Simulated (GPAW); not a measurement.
# C on a N site in YN: the C K absorption edge

What would an atomic-resolution core-loss or X-ray measurement see at and around this defect? System: C on a N site in YN.

Main program and level: GPAW 26.7.0; X-ray absorption from dipole matrix elements to empty bands, plane-wave PAW PBE.

## Step 1: Set-up

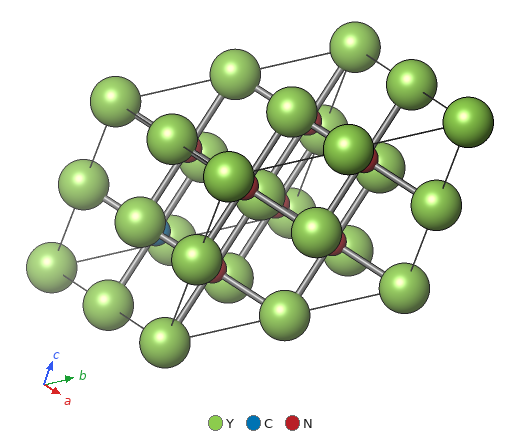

The starting structure, seen slightly off an axis (yttrium green, carbon blue, nitrogen red). Bonds to atoms that aren't drawn are left out. Some periodic images of atoms are drawn too.

The cell holds 16 atoms: 8 Y, 1 C and 7 N. Its edges and angles: a = 6.897 Å, b = 6.897 Å, c = 6.897 Å, α = 60.0°, β = 60.0°, γ = 60.0°. It derives from YN. C on a N site, neutral, in a 16-site supercell of YN.

Structure file:

```
Y C N
1.0
     0.00000    4.87700    4.87700
     4.87700    0.00000    4.87700
     4.87700    4.87700    0.00000
Y C N
8 1 7
Direct
  0.00000 0.00000 0.00000
  0.00000 0.00000 0.50000
  0.00000 0.50000 0.00000
  0.50000 0.00000 0.00000
  0.00000 0.50000 0.50000
  0.50000 0.00000 0.50000
  0.50000 0.50000 0.00000
  0.50000 0.50000 0.50000
  0.25000 0.25000 0.25000
  0.25000 0.25000 0.75000
  0.25000 0.75000 0.25000
  0.75000 0.25000 0.25000
  0.25000 0.75000 0.75000
  0.75000 0.25000 0.75000
  0.75000 0.75000 0.25000
  0.75000 0.75000 0.75000
```

## Step 2: Relaxation

The cell was built by hand, so its atoms are relaxed first: near-edge features follow bond lengths closely.

File relax.py:

```python
import numpy as np
from ase import Atoms
from ase.parallel import parprint, paropen
from gpaw import GPAW, PW, FermiDirac, Mixer, MixerDif, setup_paths
from ase.optimize import BFGS

atoms = Atoms('Y8CN7',
    cell=[[0, 4.877, 4.877],
     [4.877, 0, 4.877],
     [4.877, 4.877, 0]],
    scaled_positions=[[0, 0, 0],
     [0, 0, 0.5],
     [0, 0.5, 0],
     [0.5, 0, 0],
     [0, 0.5, 0.5],
     [0.5, 0, 0.5],
     [0.5, 0.5, 0],
     [0.5, 0.5, 0.5],
     [0.25, 0.25, 0.25],
     [0.25, 0.25, 0.75],
     [0.25, 0.75, 0.25],
     [0.75, 0.25, 0.25],
     [0.25, 0.75, 0.75],
     [0.75, 0.25, 0.75],
     [0.75, 0.75, 0.25],
     [0.75, 0.75, 0.75]],
    magmoms=[0.0, 0.0, 0.0, 0.0, 0.0, 0.0, 0.0, 0.0, 0.5, 0.0, 0.0, 0.0, 0.0, 0.0, 0.0, 0.0],
    pbc=True)
atoms.calc = GPAW(legacy_gpaw=True, mode=PW(450, force_complex_dtype=True), xc='PBE', setups={},
    kpts={'size': (3, 3, 3), 'gamma': True}, occupations=FermiDirac(0.08),
    charge=0, mixer=MixerDif(0.05, 8, 50), maxiter=150,
    convergence={'density': 0.0001, 'eigenstates': 1e-6}, txt='relax.txt')
steps = []
opt = BFGS(atoms, logfile='-')
opt.attach(lambda: steps.append([atoms.get_potential_energy(), float(np.linalg.norm(atoms.get_forces(), axis=1).max())]))
done = opt.run(fmax=0.06, steps=35)
out = dict(done=bool(done), steps=steps, frac=atoms.get_scaled_positions().tolist())
import json
with paropen('out.json', 'w') as f:
    json.dump(out, f)
```

Started as:

```sh
$ OMP_NUM_THREADS=1 mpirun -n 4 gpaw python relax.py
```

Numbers of over 12 decimals in the logs are rounded to 6 here.

The program printed:

```text
Input parameters:
  convergence: {density: 0.0001,
                eigenstates: 1e-06}
  kpts: {gamma: True,
         size: (3, 3, 3)}
  maxiter: 150
  mixer: {backend: pulay,
          beta: 0.05,
          method: difference,
          nmaxold: 8,
          weight: 50}
  mode: {ecut: 450.000000,
         force_complex_dtype: True,
         name: pw}
  occupations: {fixmagmom: False,
                name: fermi-dirac,
[...]
1    64     10.90090    0.00000     10.90090    0.00000

Fermi level: 8.48867

No gap
No difference between direct/indirect transitions

Forces in eV/Ang:
[...]
14 N     0.00000   -0.00000   -0.00019
 15 N     0.00000    0.00000    0.00000
Step     Time          Energy          fmax
BFGS:    0 22:55:37     -122.140259        0.335378
BFGS:    1 22:55:46     -122.148104        0.206952
BFGS:    2 22:55:55     -122.152702        0.024957
[key lines of the parts left out:]
Converged after 8 iterations.
Dipole moment: (1.408364, 1.408364, 1.408364) |e|*Ang
Free energy:   -122.152702
```

The job ended after 47 s (4 MPI ranks of AMD EPYC 9R45, shared host; peak memory 0.54 GiB).

In 2 steps the energy fell by 12 meV (energies extrapolated to zero smearing) and the largest force to 0.025 eV/Å. Atom 2 (Y; the text counts from 1, the script from 0) is among those that moved most, by 0.01 Å.

## Step 3: The field without a hole

A plain self-consistent run shows whether there is a gap and which moments survive; both decide the set-up of the core-hole run.

File scf.py:

```python
import numpy as np
from ase import Atoms
from ase.parallel import parprint, paropen
from gpaw import GPAW, PW, FermiDirac, Mixer, MixerDif, setup_paths
from gpaw.test import gen
setup_paths.insert(0, '.')
gen('C', name='nch1s', xcname='PBE', corehole=(1, 0, 0), write_xml=True)
from gpaw.mpi import world
world.barrier()

atoms = Atoms('Y8CN7',
    cell=[[0, 4.877, 4.877],
     [4.877, 0, 4.877],
     [4.877, 4.877, 0]],
    scaled_positions=[[0, 0, 0],
     [0.9987173, 0.9987173, 0.5012827],
     [0.9987173, 0.5012827, 0.9987173],
     [0.5012827, 0.9987173, 0.9987173],
     [0.9987173, 0.5012827, 0.5012827],
     [0.5012827, 0.9987173, 0.5012827],
     [0.5012827, 0.5012827, 0.9987173],
     [0.5, 0.5, 0.5],
     [0.25, 0.25, 0.25],
     [0.2500067, 0.2500067, 0.7499933],
     [0.2500067, 0.7499933, 0.2500067],
     [0.7499933, 0.2500067, 0.2500067],
     [0.2500067, 0.7499933, 0.7499933],
     [0.7499933, 0.2500067, 0.7499933],
     [0.7499933, 0.7499933, 0.2500067],
     [0.75, 0.75, 0.75]],
    magmoms=[0.0, 0.0, 0.0, 0.0, 0.0, 0.0, 0.0, 0.0, 0.5, 0.0, 0.0, 0.0, 0.0, 0.0, 0.0, 0.0],
    pbc=True)
atoms.calc = calc = GPAW(legacy_gpaw=True, mode=PW(450, force_complex_dtype=True), xc='PBE', setups={8: 'nch1s'},
    kpts={'size': (3, 3, 3), 'gamma': True}, occupations=FermiDirac(0.05),
    charge=0, mixer=MixerDif(0.05, 8, 50), maxiter=150,
    convergence={'density': 0.0001, 'eigenstates': 1e-6}, txt='scf.txt')
energy = atoms.get_potential_energy() + calc.get_reference_energy()
ef = calc.get_fermi_level()
out = dict(energy=energy, fermi=ef, forces=atoms.get_forces().tolist(), magmoms=atoms.get_magnetic_moments().tolist())
parprint(f'all-electron energy {energy:.4f} eV, Fermi level {ef:.4f} eV')
ev = np.array([[calc.get_eigenvalues(k, s) for k in range(len(calc.get_ibz_k_points()))] for s in range(calc.get_number_of_spins())])
out['homo'], out['lumo'], out['counts'] = ev[ev < ef].max(), ev[ev > ef].min(), sorted(set((ev < ef).sum((0, 2)).tolist()))
out['filled'] = (ev[:, 0] < ef).sum(1).tolist()
import json
with paropen('out.json', 'w') as f:
    json.dump(out, f)
```

Started as:

```sh
$ OMP_NUM_THREADS=1 mpirun -n 4 gpaw python scf.py
```

The program printed:

```text
Input parameters:
  convergence: {density: 0.0001,
                eigenstates: 1e-06}
  kpts: {gamma: True,
         size: (3, 3, 3)}
  maxiter: 150
  mixer: {backend: pulay,
          beta: 0.05,
          method: difference,
          nmaxold: 8,
          weight: 50}
  mode: {ecut: 450.000000,
         force_complex_dtype: True,
         name: pw}
  occupations: {fixmagmom: False,
                name: fermi-dirac,
                width: 0.05}
  setups: {8: nch1s}
  xc: PBE

Initialize ...

[... PAW data sets ...]

Reference energy: -748130.750179  # eV

Spin-polarized calculation.
Initial magnetic moment: 0.500000

[... convergence settings ...]
Symmetries present (total): 24
  [... symmetry matrices ...]

27 k-points: 3 x 3 x 3 Monkhorst-Pack grid
4 k-points in the irreducible part of the Brillouin zone
       k-points in crystal coordinates                weights
   0:     0.00000000    0.00000000    0.00000000          1/27
   1:     0.33333333    0.33333333   -0.33333333         12/27
   2:     0.33333333    0.33333333    0.00000000          6/27
   3:     0.33333333    0.33333333    0.33333333          8/27

Wave functions: Plane wave expansion
  Cutoff energy: 450.000 eV
  Number of coefficients (min, max): 5000, 5032
  Pulay-stress correction: 0.000000 eV/Ang^3 (de/decut=0.000000)
  Using FFTW library
  Wavefunction extrapolation:
    Improved wavefunction reuse through dual PAW basis

Occupation numbers: Fermi-Dirac:
  width: 0.0500  # eV

Eigensolver
   Davidson(niter=2)

Densities:
  Coarse grid: 35*35*35 grid
  Fine grid: 70*70*70 grid
  Total Charge: 0.000000

Density mixing:
  Method: difference
  Backend: pulay
  Linear mixing parameter: 0.05
  old densities: 8
  Width of damping distribution: 1.1
  Damping of long wavelength oscillations: 50

[... Hamiltonian set-up ...]
Number of atoms: 16
Number of atomic orbitals: 136
Number of bands in calculation: 81
Number of valence electrons: 127
Bands to converge: occupied

... initialized

Initializing position-dependent things.

Density initialized from atomic densities
Creating initial wave functions:
  81 bands from LCAO basis set

                             Y

                               Y
                       Y     N     Y
                      N     Y

                       N     Y
                N     Y     N

                     N

                      N
               C

       Y

Atomic positions and initial magnetic moments

Positions:
   0 Y      0.000000    0.000000    0.000000    ( 0.0000,  0.0000,  0.0000)
   1 Y      7.315500    7.315500    9.741489    ( 0.0000,  0.0000,  0.0000)
   2 Y      7.315500    9.741489    7.315500    ( 0.0000,  0.0000,  0.0000)
   3 Y      9.741489    7.315500    7.315500    ( 0.0000,  0.0000,  0.0000)
   4 Y      4.889511    7.315500    7.315500    ( 0.0000,  0.0000,  0.0000)
   5 Y      7.315500    4.889511    7.315500    ( 0.0000,  0.0000,  0.0000)
   6 Y      7.315500    7.315500    4.889511    ( 0.0000,  0.0000,  0.0000)
[...]
13 N      4.877000    7.315435    4.877000    ( 0.0000,  0.0000,  0.0000)
  14 N      4.877000    4.877000    7.315435    ( 0.0000,  0.0000,  0.0000)
  15 N      7.315500    7.315500    7.315500    ( 0.0000,  0.0000,  0.0000)

Unit cell:
           periodic     x           y           z      points  spacing
  1. axis:    yes    0.000000    4.877000    4.877000    35     0.1609
  2. axis:    yes    4.877000    0.000000    4.877000    35     0.1609
  3. axis:    yes    4.877000    4.877000    0.000000    35     0.1609

  Lengths:   6.897120   6.897120   6.897120
  Angles:   60.000000  60.000000  60.000000

Effective grid spacing dv^(1/3) = 0.1756

iter:   1  -134.701172                   +0.5023
iter:   2  -130.545253   -0.92  -0.87    +0.6433
iter:   3  -121.963657   -0.02  -0.93    +0.6981
iter:   4  -122.061169   -0.90  -1.33    +0.6603
iter:   5  -122.127937   -1.97  -1.41    +0.2394
iter:   6  -122.470432   -1.18  -1.47    +0.1875
iter:   7  -122.274389   -1.90  -1.91    +0.0897
iter:   8  -122.155350   -2.54  -2.00    -0.0176
iter:   9  -122.136149   -2.89  -2.33    +0.0057
iter:  10  -122.129455c  -3.05  -2.55    +0.0027
iter:  11  -122.124065c  -2.50  -2.56    +0.0001
iter:  12  -122.123292c  -3.20  -2.61    +0.0001
iter:  13  -122.117865c  -3.65  -2.71    +0.0001
iter:  14  -122.118168c  -4.43  -3.25    +0.0001
iter:  15  -122.118436c  -4.60  -3.31    +0.0000
iter:  16  -122.118035c  -4.73  -3.32    +0.0000
iter:  17  -122.118035c  -6.08c -3.95    +0.0000
iter:  18  -122.118041c  -6.42c -3.98    +0.0000
iter:  19  -122.118037c  -6.24c -4.13c   +0.0000

Converged after 19 iterations.

Dipole moment: (1.407372, 1.407372, 1.407372) |e|*Ang

Total magnetic moment: (0.000000, 0.000000, 0.000008)
Local magnetic moments:
   0 Y  ( 0.000000,  0.000000, -0.000000)
   1 Y  ( 0.000000,  0.000000, -0.000001)
   2 Y  ( 0.000000,  0.000000, -0.000001)
   3 Y  ( 0.000000,  0.000000, -0.000001)
   4 Y  ( 0.000000,  0.000000, -0.000001)
   5 Y  ( 0.000000,  0.000000, -0.000001)
   6 Y  ( 0.000000,  0.000000, -0.000001)
   7 Y  ( 0.000000,  0.000000, -0.000001)
   8 C  ( 0.000000,  0.000000,  0.000002)
   9 N  ( 0.000000,  0.000000,  0.000001)
  10 N  ( 0.000000,  0.000000,  0.000001)
  11 N  ( 0.000000,  0.000000,  0.000001)
  12 N  ( 0.000000,  0.000000,  0.000001)
  13 N  ( 0.000000,  0.000000,  0.000001)
  14 N  ( 0.000000,  0.000000,  0.000001)
  15 N  ( 0.000000,  0.000000,  0.000001)

Energy contributions relative to reference atoms: (reference = -748130.750179)

Kinetic:        +95.709862
Potential:      -87.067024
External:        +0.000000
XC:            -128.078860
Entropy (-ST):   -0.025235
Local:           -2.669397
SIC:             +0.000000
--------------------------
Free energy:   -122.130654
Extrapolated:  -122.118037

Spin contamination: 0.000014 electrons
Showing only first 2 kpts
                      Up                     Down
 Kpt  Band  Eigenvalues  Occupancy  Eigenvalues  Occupancy
  0    61      8.72925    0.00850      8.72925    0.00850
  0    62      8.72927    0.00850      8.72927    0.00850
  0    63      8.72927    0.00850      8.72927    0.00850
  0    64      9.00458    0.00003      9.00458    0.00003

  1    61      7.77271    1.00000      7.77272    1.00000
  1    62      7.96279    0.99997      7.96279    0.99997
  1    63      8.06583    0.99980      8.06583    0.99980
  1    64     10.90276    0.00000     10.90276    0.00000

Fermi level: 8.49129

No gap
No difference between direct/indirect transitions

Forces in eV/Ang:
  0 Y     0.00000    0.00000    0.00000
  1 Y     0.00000   -0.00000    0.00657
  2 Y     0.00000    0.00657    0.00000
  3 Y     0.00657   -0.00000   -0.00000
  4 Y    -0.00657   -0.00000   -0.00000
  5 Y     0.00000   -0.00657    0.00000
  6 Y     0.00000    0.00000   -0.00657
[...]
13 N    -0.00000   -0.00056   -0.00000
 14 N    -0.00000    0.00000   -0.00056
 15 N     0.00000    0.00000    0.00000
Scalar-relativistic atomic PBE calculation for C (Carbon, Z=6)
Core hole in 1s state (1s occupation: 2.0)
300 radial gridpoints.
|------------------------------------------------|
|------------------------------------------------|
[... the atom generator's iteration count ...]

Energy contributions:
-------------------------
Kinetic:      +37.662629
XC:            -5.078007
Potential:    -70.349262
-------------------------
Total:        -37.764640

state      eigenvalue         ekin         rmax
-----------------------------------------------
1s^2.0 :   -10.046298    15.958807        0.174
2s^2.0 :    -0.505334     1.651367        1.213
2p^2.0 :    -0.194204     1.221141        1.203
-----------------------------------------------
(units: Bohr and Hartree)

Generating PAW setup
Kinetic energy of the core from tauc = 31.932223
Cutoffs:
rc(s)=1.200
rc(p)=1.200
rc(d)=1.200
rc(vbar)=1.080
rc(comp)=1.200
rc(nct)=1.200

Kinetic energy of the core states: 31.917614
Charge: 0.0
Core electrons: 2.0
Valence electrons: 4.0
Pseudo-core charge: 0.031265
Shape function alpha=6.944
Pseudo-electron charge 4.035260
state    eigenvalue         norm
--------------------------------
2s(2) :    -0.505334     1.046026
*s    :     0.494666
2p(2) :    -0.194204     0.955972
*p    :     0.805796
*d    :     0.000000
--------------------------------

Diagonalizing with gridspacing h=0.050

state   all-electron     PAW
-------------------------------
2s:      -0.505334    -0.505970
2p:      -0.194204    -0.194948
*d:                    0.044948
*f:                    0.074429
-------------------------------
all-electron energy -748252.8682 eV, Fermi level 8.4913 eV
```

Run time: 28 s. Hardware: 4 MPI ranks; peak memory 0.54 GiB.

The mesh shows no gap, so the system is treated as a metal and the core electron is put at the Fermi level (neutral cell).

## Step 4: Reference energy of the cell

The photon energy needs a difference of total energies, so the cell and mesh of the coming hole run are first run without a hole.

scf.py: that of step 3 with these lines changed.

```diff
@@ -33,3 +33,3 @@
 atoms.calc = calc = GPAW(legacy_gpaw=True, mode=PW(450, force_complex_dtype=True), xc='PBE', setups={8: 'nch1s'},
-    kpts={'size': (3, 3, 3), 'gamma': True}, occupations=FermiDirac(0.05),
+    kpts={'size': (3, 3, 3), 'gamma': True}, occupations=FermiDirac(0.1),
     charge=0, mixer=MixerDif(0.05, 8, 50), maxiter=150,
```

The program printed:

```text
Input parameters:
  convergence: {density: 0.0001,
                eigenstates: 1e-06}
  kpts: {gamma: True,
         size: (3, 3, 3)}
  maxiter: 150
  mixer: {backend: pulay,
          beta: 0.05,
          method: difference,
          nmaxold: 8,
          weight: 50}
  mode: {ecut: 450.000000,
         force_complex_dtype: True,
         name: pw}
  occupations: {fixmagmom: False,
                name: fermi-dirac,
[...]
2s(2) :    -0.505334     1.046026
*s    :     0.494666
2p(2) :    -0.194204     0.955972
*p    :     0.805796
*d    :     0.000000
--------------------------------

Diagonalizing with gridspacing h=0.050

state   all-electron     PAW
-------------------------------
2s:      -0.505334    -0.505970
2p:      -0.194204    -0.194948
*d:                    0.044948
*f:                    0.074429
-------------------------------
all-electron energy -748252.8613 eV, Fermi level 8.4982 eV
[key lines of the parts left out:]
Converged after 20 iterations.
Dipole moment: (1.403933, 1.403933, 1.403933) |e|*Ang
Free energy:   -122.175276
Fermi level: 8.49820
```

Run time: 29 s. Hardware: 4 MPI ranks; peak memory 0.54 GiB.

Reference energy: -748252.861 eV with the cores included.

[end of part 1 of 3]

[Banner, clock and machine lines of the logs are left out without a mark of their own.]

[Logs are printed without paths, hosts, clocks, repeated set-up lines and the standing remarks that a program may print on its own settings, such as how far it seeks lower states.]

[Hosts, paths, dates, database ids (printed as entryN), source tags and the programs' standing remarks are cut or masked in the printed files.]

[Lists of maxima count a maximum above −3 eV only where it reaches 4 % of the highest in the window and stands out from its surroundings by 2 % of it (1.5 % where it reaches 55 %); shoulders and weaker maxima are passed over, and of the rest the first, up to two pre-edge ones and the few strongest are named.]
